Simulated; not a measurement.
# Field-gradient calculation of LiTi$_{2}$O$_{4}$

LiTi$_{2}$O$_{4}$ (Fd-3m, 14 atoms in the cell), computed with DFT, PBE, plane waves, PAW, no spin polarisation.

The structure derives from a Materials Project entry. Figures and captions count atoms from 1; the log counts them from 0 in places.

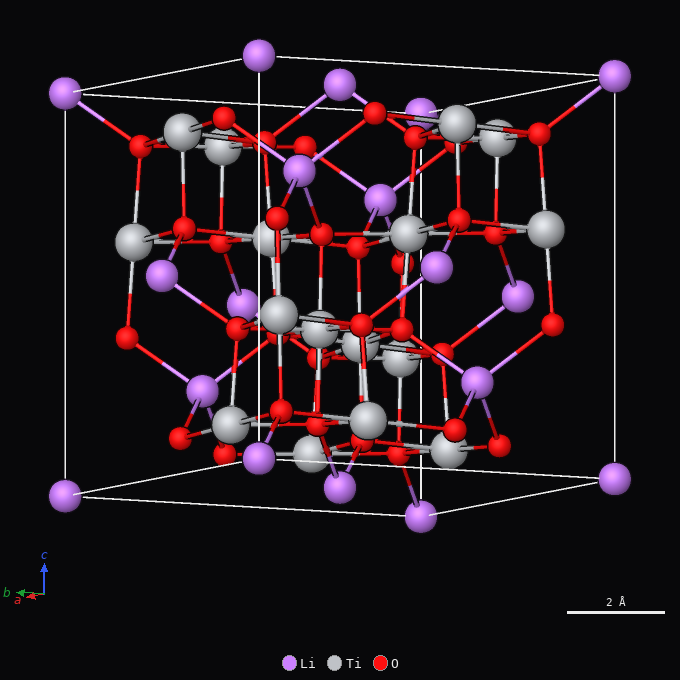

**Figure 1.** The input geometry (ball-and-stick view of the cell 4 times as large as that of the calculation, set on its symmetry axes, seen at an oblique angle). Near neighbours in the crystal (not all of them lie inside the picture): Li has 4 O at 2.00 Å; Ti has 6 O at 2.00 Å; O has 1 Li at 2.00 Å and 3 Ti at 2.00 Å.

## The input
```yaml
crystal:
  lattice:
    - [0.0, 4.1979383477, 4.1979383477]
    - [4.1979383477, 0.0, 4.1979383477]
    - [4.1979383477, 4.1979383477, 0.0]
  atoms:
    - { symbol: Li, position: [0.25, 0.25, 0.25] }
    - { symbol: Li, position: [0.0, 0.0, 0.0] }
    - { symbol: Ti, position: [0.625, 0.625, 0.625] }
    - { symbol: Ti, position: [0.625, 0.625, 0.125] }
    - { symbol: Ti, position: [0.625, 0.125, 0.625] }
    - { symbol: Ti, position: [0.125, 0.625, 0.625] }
    - { symbol: O, position: [0.83831573, 0.38722809, 0.38722809] }
    - { symbol: O, position: [0.86277191, 0.86277191, 0.86277191] }
    - { symbol: O, position: [0.41168427, 0.86277191, 0.86277191] }
    - { symbol: O, position: [0.38722809, 0.38722809, 0.83831573] }
    - { symbol: O, position: [0.38722809, 0.38722809, 0.38722809] }
    - { symbol: O, position: [0.86277191, 0.41168427, 0.86277191] }
    - { symbol: O, position: [0.86277191, 0.86277191, 0.41168427] }
    - { symbol: O, position: [0.38722809, 0.83831573, 0.38722809] }
kpoints:
  mp_grid: { grid: [5, 5, 5] }
scf:
  occupations: { method: fermi_dirac, width: 0.05 }
hamiltonian:
  xc: pbe
  pseudopotentials: { kind: paw }
output:
  forces: true
  stress: true
  populations: true
  efg:
    quadrupole_moments_barn: { Li: -0.0401, Ti: 0.247, O: -0.02558 }
    contact_densities: true
basis:
  xc_grid: 4
  ecutwfc: "800 eV"
```

Command:
```bash
dft run input.yaml --threads 1 --pin off --max-ram 2560MiB --backend cpu --events-out ev --progress --plain --runs-dir out
```

## The program's output
```
Engine: dft, aarch64-unknown-linux-gnu
Pseudopotentials: kind: paw
Pseudopotential: Li, paw, valence charge 3, recommended cutoff 420 eV (normal), Li.paw
Pseudopotential: Ti, paw, valence charge 12, recommended cutoff 420 eV (normal), Ti.paw
Pseudopotential: O, paw, valence charge 6, recommended cutoff 420 eV (normal), O.paw
Functional definition: PBE
  parameter kappa = 0.804
  parameter beta = 0.06672455060314922
  exchange = pbe_x(kappa = kappa, mu = beta*pi^2/3)
  correlation = pbe_c(beta = beta)
Crystal: 14 atoms, lattice volume = 147.958 Å³
Basis set: ecut = 800 eV, 7631 PW (Γ), exchange–correlation on 240×240×240 points (64 copies of the dense FFT grid, shifted against one another)
Bands: 65, of which v1, the nominal top of the filled ones, is band 51 counted from 1 (50 counted from 0)
Symmetry: 48 space group operations
Space group: Fd-3m (ITA 227), of the structure as read, at distance tolerance 5.3e-5 Å
k-points: 10 of 125
Non-local potential: Li, projectors of the file, l = 0: 3, l = 1: 2, l = 2: 1
Non-local potential: Ti, projectors of the file, l = 0: 3, l = 1: 2, l = 2: 3, l = 3: 1
Non-local potential: O, projectors of the file, l = 0: 2, l = 1: 2, l = 2: 1
PAW form: soft (Blöchl's): semilocal exchange-correlation on the pseudo side does not see the compensation charge
PAW one-centre angular grid: Li, 110 points (default); XC on 64 Gauss nodes
PAW one-centre angular grid: Ti, 590 points (default); XC on 64 Gauss nodes
PAW one-centre angular grid: O, 110 points (default); XC on 64 Gauss nodes
Initial density: superposition of atomic densities (neutral atoms: chi_scale 0, normalization atom), corrected by the library's trained network
Initial wavefunctions: pseudopotential atomic-orbital guess
Functional: x = pbe(κ = 0.804, μ = 0.2195149727645171), c = pbe(β = 0.06672455060314922)
SCF iter   1: F=—  HF=-14967.854784 eV  |F-HF|=—  |Δ(HF+E_count)|=         —  Δρ=2.70e-3  dr2=8.76e-3  ethr=1.77e-3  ⟨swp⟩=5.9  Hψ=2455  notcnv=0  defer=6
preconditioner: auto → LDOS  [metal: Δε(μ)=0.066 eV  Ē_g=10.125 eV  σ=0.050 eV  W_gap=0.32  n_scr=50 (ndim 8)  ℏωp=24.8 eV  f_vac=0.068  D(μ)=5.35/eV (n_scr^D=50)  β→1.0]
SCF iter   2: F=—  HF=-14967.855001 eV  |F-HF|=—  |Δ(HF+E_count)|=   2.16e-4  Δρ=1.52e-3  dr2=2.48e-3  ethr=8.59e-6  ⟨swp⟩=2.1  Hψ=1114  notcnv=0  defer=2
SCF iter   3: F=—  HF=-14967.854548 eV  |F-HF|=—  |Δ(HF+E_count)|=   4.52e-4  Δρ=5.02e-4  dr2=2.82e-4  ethr=2.43e-6  ⟨swp⟩=2.0  Hψ=973  notcnv=0  defer=2
SCF iter   4: F=—  HF=-14967.854494 eV  |F-HF|=—  |Δ(HF+E_count)|=   5.47e-5  Δρ=7.68e-5  dr2=7.14e-6  ethr=2.77e-7  ⟨swp⟩=2.0  Hψ=920  notcnv=0  defer=2
SCF iter   5: F=—  HF=-14967.854431 eV  |F-HF|=—  |Δ(HF+E_count)|=   6.30e-5  Δρ=8.71e-6  dr2=5.67e-8  ethr=7.00e-9  ⟨swp⟩=2.0  Hψ=950  notcnv=0  defer=2
SCF iter   6: F=-14967.854431 eV  HF=-14967.854431 eV  |F-HF|=3.09e-9  |Δ(HF+E_count)|=   3.09e-8  Δρ=1.18e-6  dr2=9.20e-10  ethr=5.55e-11  ⟨swp⟩=3.3  Hψ=2307  notcnv=0
SCF 1 converged in 6 iterations: F = -14967.854431 eV  dr2 = 9.20e-10
  greatest PAW one-centre occupation: 1.000 electrons in one spin orbital (limit 2), on the Li atom at site 1 (counted from 0), in its partial waves of l = 0
SCF converged after 6 iterations
Free energy (F): -14967.854431 eV
Harris-Foulkes:  -14967.854431 eV  (|F-HF|=3.09e-9)
Internal energy: -14967.810576 eV  (E = F + TS)
E sigma→0 (E₀):  -14967.832503 eV
Entropy (-TS):   -0.043855 eV (-3.133 meV/atom)
Fermi energy:    10.405374 eV
--- Per-component energies (eV) ---
  E_band       = -1002.568214
  E_kinetic    = 2544.993141
  E_local      = -7777.782867  (includes V_loc(G=0)·N_el)
  E_nonlocal   = 336.071123
  E_hartree    = 3078.879685
  E_xc         = -1009.698144
  E_vxc        = -1279.469667  (∫ρ·V_xc dr)
  E_paw        = -5490.940172  (= ΣΔE_a)
  E_vpaw       = -984.142132  (= ΣTr[D̂ρ^β])
  E_aug_tail   = 0.001256  (compensation charges beyond the density's cutoff)
  E_ewald      = -6649.334597
  E_smearing   = -0.043855  (= −TS)
  E_closure    = -0.000000  (closes the sum)
  Σ components = -14967.854431   (vs F -14967.854431, Δ=0.00e0)
--- Forces (eV/Å), atoms counted from 1 ---
  atom   1  Li     0.00000000    -0.00000000     0.00000000
  atom   2  Li     0.00000000     0.00000000     0.00000000
  atom   3  Ti     0.00000000    -0.00000000     0.00000000
  atom   4  Ti     0.00000000     0.00000000    -0.00000000
  atom   5  Ti     0.00000000    -0.00000000    -0.00000000
  atom   6  Ti     0.00000000    -0.00000000     0.00000000
  atom   7  O     -0.06374398     0.06374398     0.06374398
  atom   8  O      0.06374398     0.06374398     0.06374398
  atom   9  O      0.06374398    -0.06374398    -0.06374398
  atom  10  O      0.06374398     0.06374398    -0.06374398
  atom  11  O     -0.06374398    -0.06374398    -0.06374398
  atom  12  O     -0.06374398     0.06374398    -0.06374398
  atom  13  O     -0.06374398    -0.06374398     0.06374398
  atom  14  O      0.06374398    -0.06374398     0.06374398
  max |Σ_I F_I| component: 5.55e-17 eV/Å
--- Stress (GPa, compression-positive) ---
        2.776777      -0.000000      -0.000000
        0.000000       2.776777       0.000000
       -0.000000       0.000000       2.776777
  P = ⅓ Tr σ = 2.7768 GPa (27.768 kbar)
--- PAW observables at the nuclei: V_zz in 10²¹ V/m², potentials from the cell's mean, atoms counted from 1 ---
  atom   1  Li V_zz =    +0.000000   η = 0.0000   by run symmetry: forbidden   C_q = -0.0000 MHz
            electrostatic potential = -171.887193 V   contact ρ = 94.501415 e/Å³
  atom   2  Li V_zz =    +0.000000   η = 0.0000   by run symmetry: forbidden   C_q = -0.0000 MHz
            electrostatic potential = -171.887193 V   contact ρ = 94.501415 e/Å³
  atom   3  Ti V_zz =    +0.836943   η = 0.0000   by run symmetry: allowed   C_q = +4.9986 MHz
            electrostatic potential = -2526.502858 V   contact ρ = 56787.910006 e/Å³
  atom   4  Ti V_zz =    +0.836943   η = 0.0000   by run symmetry: allowed   C_q = +4.9986 MHz
            electrostatic potential = -2526.502858 V   contact ρ = 56787.910006 e/Å³
  atom   5  Ti V_zz =    +0.836943   η = 0.0000   by run symmetry: allowed   C_q = +4.9986 MHz
            electrostatic potential = -2526.502858 V   contact ρ = 56787.910006 e/Å³
  atom   6  Ti V_zz =    +0.836943   η = 0.0000   by run symmetry: allowed   C_q = +4.9986 MHz
            electrostatic potential = -2526.502858 V   contact ρ = 56787.910006 e/Å³
  atom   7  O  V_zz =    +0.226560   η = 0.0000   by run symmetry: allowed   C_q = -0.1401 MHz
            electrostatic potential = -623.327886 V   contact ρ = 2157.131401 e/Å³
  atom   8  O  V_zz =    +0.226560   η = 0.0000   by run symmetry: allowed   C_q = -0.1401 MHz
            electrostatic potential = -623.327886 V   contact ρ = 2157.131401 e/Å³
  atom   9  O  V_zz =    +0.226560   η = 0.0000   by run symmetry: allowed   C_q = -0.1401 MHz
            electrostatic potential = -623.327886 V   contact ρ = 2157.131401 e/Å³
  atom  10  O  V_zz =    +0.226560   η = 0.0000   by run symmetry: allowed   C_q = -0.1401 MHz
            electrostatic potential = -623.327886 V   contact ρ = 2157.131401 e/Å³
  atom  11  O  V_zz =    +0.226560   η = 0.0000   by run symmetry: allowed   C_q = -0.1401 MHz
            electrostatic potential = -623.327886 V   contact ρ = 2157.131401 e/Å³
  atom  12  O  V_zz =    +0.226560   η = 0.0000   by run symmetry: allowed   C_q = -0.1401 MHz
            electrostatic potential = -623.327886 V   contact ρ = 2157.131401 e/Å³
  atom  13  O  V_zz =    +0.226560   η = 0.0000   by run symmetry: allowed   C_q = -0.1401 MHz
            electrostatic potential = -623.327886 V   contact ρ = 2157.131401 e/Å³
  atom  14  O  V_zz =    +0.226560   η = 0.0000   by run symmetry: allowed   C_q = -0.1401 MHz
            electrostatic potential = -623.327886 V   contact ρ = 2157.131401 e/Å³
--- Band table (eV; the first three rows and the last of 10) ---
  k-point 0: bands = ["-48.2347", "-48.1567", "-48.1567", "-48.1567", "-35.1928", "-35.1912", "-25.1854", "-24.7209", "-24.7209", "-24.7209", "-24.4142", "-24.4142", "-24.3505", "-24.3505", "-24.3505", "-24.2343", "-24.2343", "-24.2343", "-10.1626", "-9.2737", "-9.2737", "-9.2737", "-8.6598", "-8.5860", "-8.5860", "-8.5860", "2.1840", "2.8754", "2.8754", "2.8754", "4.0273", "4.0273", "4.2585", "4.3721", "4.3721", "4.7871", "4.7871", "4.7871", "5.3611", "5.3611", "5.3611", "5.8634", "5.8634", "5.8634", "6.2929", "6.2929", "6.2929", "6.9264", "6.9264", "6.9264", "9.5754", "9.5754", "10.9115", "10.9115", "10.9115", "10.9474", "11.8193", "11.8193", "11.8193", "11.8194", "11.8194", "11.8194", "14.0979", "14.0979", "14.0979"]
  k-point 1: bands = ["-48.2293", "-48.1622", "-48.1567", "-48.1567", "-35.1927", "-35.1913", "-25.1460", "-24.7245", "-24.7039", "-24.7039", "-24.4105", "-24.4105", "-24.3920", "-24.3535", "-24.3535", "-24.2537", "-24.2537", "-24.2343", "-10.0614", "-9.2677", "-9.2218", "-9.2218", "-8.7624", "-8.6396", "-8.6396", "-8.6072", "2.3615", "3.0506", "3.0506", "3.1437", "4.0268", "4.0268", "4.1843", "4.2310", "4.2310", "4.7154", "4.7395", "4.7395", "5.2548", "5.4295", "5.4295", "5.7281", "5.8004", "5.8004", "6.2035", "6.2035", "6.3979", "6.4680", "6.8847", "6.8847", "9.8309", "9.8309", "10.9559", "10.9677", "10.9677", "11.0152", "11.6926", "11.6926", "11.7921", "11.8135", "11.8135", "11.8185", "13.9989", "13.9989", "14.0123"]
  k-point 2: bands = ["-48.2179", "-48.1737", "-48.1567", "-48.1567", "-35.1924", "-35.1916", "-25.0687", "-24.7357", "-24.6732", "-24.6732", "-24.4674", "-24.3956", "-24.3956", "-24.3682", "-24.3682", "-24.2872", "-24.2872", "-24.2342", "-9.8486", "-9.2271", "-9.1072", "-9.1072", "-9.0364", "-8.7571", "-8.7571", "-8.6132", "2.7556", "3.4576", "3.4576", "3.8154", "3.9016", "4.0000", "4.0000", "4.0208", "4.0208", "4.6145", "4.7279", "4.7279", "5.0590", "5.0602", "5.0602", "5.4154", "5.7205", "5.8538", "5.8538", "6.2361", "6.2361", "6.5538", "6.8262", "6.8262", "10.2466", "10.2466", "10.9798", "11.1053", "11.1053", "11.1518", "11.4078", "11.4078", "11.7287", "11.8058", "11.8058", "11.8170", "13.7946", "13.7946", "13.8484"]
  k-point 9: bands = ["-48.2056", "-48.1861", "-48.1568", "-48.1567", "-35.1922", "-35.1918", "-24.9759", "-24.8381", "-24.6311", "-24.6219", "-24.4703", "-24.4403", "-24.4016", "-24.3711", "-24.3424", "-24.3147", "-24.2880", "-24.2679", "-9.6329", "-9.3318", "-9.0543", "-9.0421", "-8.9884", "-8.8568", "-8.8097", "-8.7554", "3.0784", "3.5247", "3.6227", "3.7364", "3.8448", "3.9399", "4.1289", "4.1453", "4.2467", "4.5486", "4.6080", "4.7147", "4.7945", "5.1393", "5.1873", "5.3746", "5.6821", "5.8303", "5.9552", "5.9845", "6.2121", "6.3463", "6.4905", "6.5517", "10.5644", "10.6885", "10.8757", "11.0940", "11.1365", "11.2871", "11.3052", "11.4077", "11.7513", "11.7794", "11.8078", "11.8158", "13.3195", "13.3494", "13.6451"]
--- Löwdin populations: 14 sites ---
  site symbol       q [e]
     0     Li      2.2704
     1     Li      2.2704
     2     Ti     10.7875
     3     Ti     10.7875
     4     Ti     10.7875
     5     Ti     10.7875
     6      O      6.7372
     7      O      6.7372
     8      O      6.7372
     9      O      6.7372
    10      O      6.7372
    11      O      6.7372
    12      O      6.7372
    13      O      6.7372
  spilling = 0.004035 (of n_electrons = 102.000000)
```

## File populations.tsv
```
# site	symbol	l	j	q
# orbitals = lowdin
# n_electrons = 102.000000
# spilling = 0.004035
0	Li	0_1S	-	1.975919
0	Li	0_2S	-	0.294487
1	Li	0_1S	-	1.975919
1	Li	0_2S	-	0.294487
2	Ti	0_3S	-	1.911864
2	Ti	0_4S	-	0.445049
2	Ti	1_3P	-	5.990480
2	Ti	2_3D	-	2.440094
3	Ti	0_3S	-	1.911864
3	Ti	0_4S	-	0.445049
3	Ti	1_3P	-	5.990480
3	Ti	2_3D	-	2.440094
4	Ti	0_3S	-	1.911864
4	Ti	0_4S	-	0.445049
4	Ti	1_3P	-	5.990480
4	Ti	2_3D	-	2.440094
5	Ti	0_3S	-	1.911864
5	Ti	0_4S	-	0.445049
5	Ti	1_3P	-	5.990480
5	Ti	2_3D	-	2.440094
6	O	0_2S	-	1.763585
6	O	1_2P	-	4.973629
7	O	0_2S	-	1.763585
7	O	1_2P	-	4.973629
8	O	0_2S	-	1.763585
8	O	1_2P	-	4.973629
9	O	0_2S	-	1.763585
9	O	1_2P	-	4.973629
10	O	0_2S	-	1.763585
10	O	1_2P	-	4.973629
11	O	0_2S	-	1.763585
11	O	1_2P	-	4.973629
12	O	0_2S	-	1.763585
12	O	1_2P	-	4.973629
13	O	0_2S	-	1.763585
13	O	1_2P	-	4.973629
```

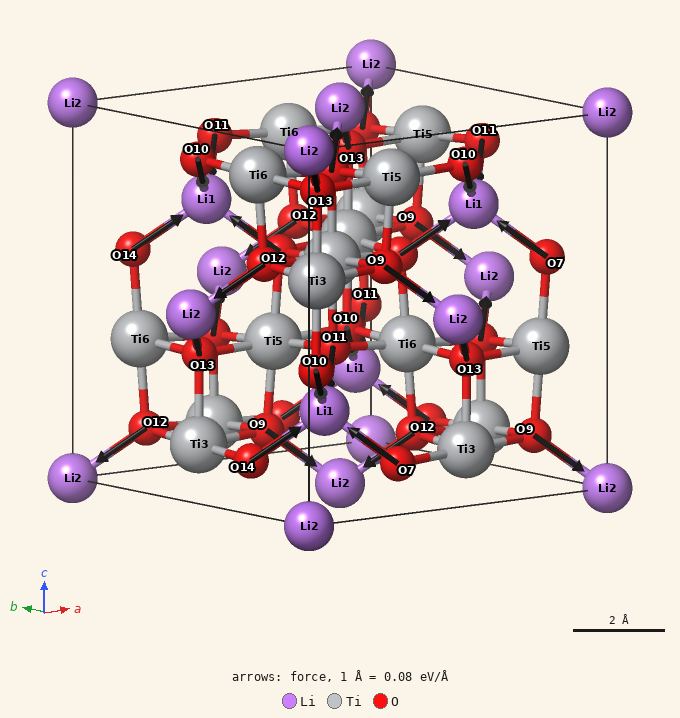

**Figure 2.** Forces on the atoms as black arrows (ball-and-stick view of the cell 4 times as large as that of the calculation, set on its symmetry axes, seen at an oblique angle; atoms are numbered from 1 in the order of the input). The largest act on all 8 O atoms (0.11 eV/Å). The geometry is not a stationary point of this energy.

## Key numbers

```json
{"quantity": "outcome", "value": "converged"}
{"quantity": "space group (tolerance 0.01 Å)", "value": "Fd-3m (227)"}
{"quantity": "electrons treated", "value": "102"}
{"quantity": "free energy", "value": "−14967.8544 eV"}
{"quantity": "Fermi energy", "value": "10.405 eV"}
{"quantity": "pressure", "value": "2.78 GPa"}
{"quantity": "field gradient V_zz (10²¹ V/m²)", "value": "Li 0.0000, Li 0.0000, Ti 0.84, Ti 0.84, Ti 0.84, Ti 0.84, O 0.23, O 0.23 (the first 8 of 14 sites)"}
{"quantity": "largest force (length of the vector)", "value": "0.110 eV/Å"}
{"quantity": "hardware", "value": "1 thread of Arm Neoverse V2, 24 GiB of memory available, shared host"}
{"quantity": "wall time", "value": "17 s"}
{"quantity": "peak memory", "value": "1.2 GiB"}
```

Settings chosen away from the usual ones: basis.xc_grid = 4, basis.ecutwfc = "800 eV".
